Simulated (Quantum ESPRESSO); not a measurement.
# AlN: infrared lines

AlN, cubic, space group F4̄3m (No. 216), with a = 4.400 Å. Zone-centre modes computed with PBE in Quantum ESPRESSO, at the computed lattice constants. Each line is drawn with a width of 6 cm⁻¹, chosen for the plot; the lines are those of transverse modes, and the longitudinal ones of polar modes lie higher.

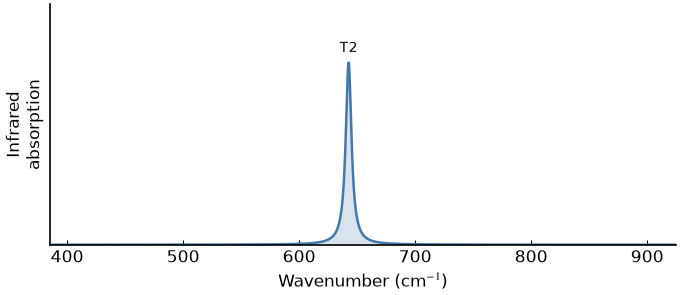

With two atoms in the primitive cell there are 3 optical modes. The two transverse ones lie at 642.6 cm⁻¹; the longitudinal one is lifted by its electric field.

AlN normally takes another structure (P6₃mc).

Measured cost of this study's runs, whether or not they are used above (PBE, AlN, 2 atoms, k-mesh 8×8×8, cutoff 84 Ry), on shared hosts:

| program | run | hardware | wall time |
| --- | --- | --- | --- |
| Quantum ESPRESSO's pw.x | SCF | 4 MPI ranks of Arm Neoverse V1 | 4.1 s |
| Quantum ESPRESSO's ph.x | phonons by linear response | 4 MPI ranks of Arm Neoverse V1 | 31 s |
| Quantum ESPRESSO's dynmat.x | zone-centre modes, IR and Raman | 1 thread of Arm Neoverse V1 | 0.44 s |

Each time is that of one step. Some steps read the files of earlier runs, which need not all be listed here.

[This study's Quantum ESPRESSO runs used version 7.5.]
